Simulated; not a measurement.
# YVO₄: the dielectric function

Wakefieldite-(Y) (YVO₄), space group I4₁/amd (No. 141); a = 7.118 Å and c = 6.289 Å. The run used PBEsol and spin–orbit coupling, from independent transitions between the bands, on a mesh of 6 × 6 × 6 k-points with the bands interpolated in between, with Gaussian lines of 0.17 eV full width.

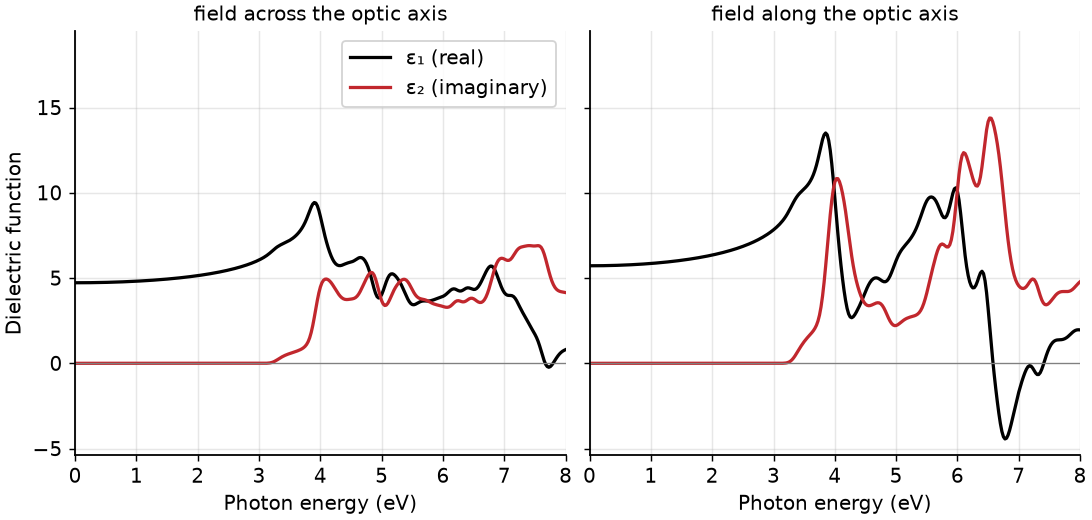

The curve of ε₁ starts from ε∞ = 4.72 with the field across the optic axis, which gives a refractive index of 2.17 for light well below the gap. ε₂ is largest at 7.4 eV, where it reaches 6.90, with further clear peaks at 4.1, 4.8 and 5.4 eV. With the field along the optic axis, ε₁ starts from 5.72 (an index of 2.39). ε₂ is largest at 6.5 eV, where it reaches 14.4, with further clear peaks at 4.0 and 6.1 eV. Between 6.6 and 7.4 eV ε₁ is negative; at normal incidence a surface reflects 27 to 53 % of that light. The smallest vertical gap is 2.92 eV.

Excitons are missing, so measured absorption is stronger near its onset. Local fields are left out too. Since PBEsol tends to underestimate gaps, a measured spectrum probably starts at higher energy, and what the run absorbs below the true gap is an error of the functional.

Unless a measurement is named, the values are calculated.

The run (SCF, optical response and bands, PBEsol, spin-orbit, YVO4, 12 atoms, k-mesh 4×4×4, cutoff 420 eV, dense mesh 6×6×6) took 5.7 min on 8 threads of Intel Xeon at 2.70GHz, shared host.
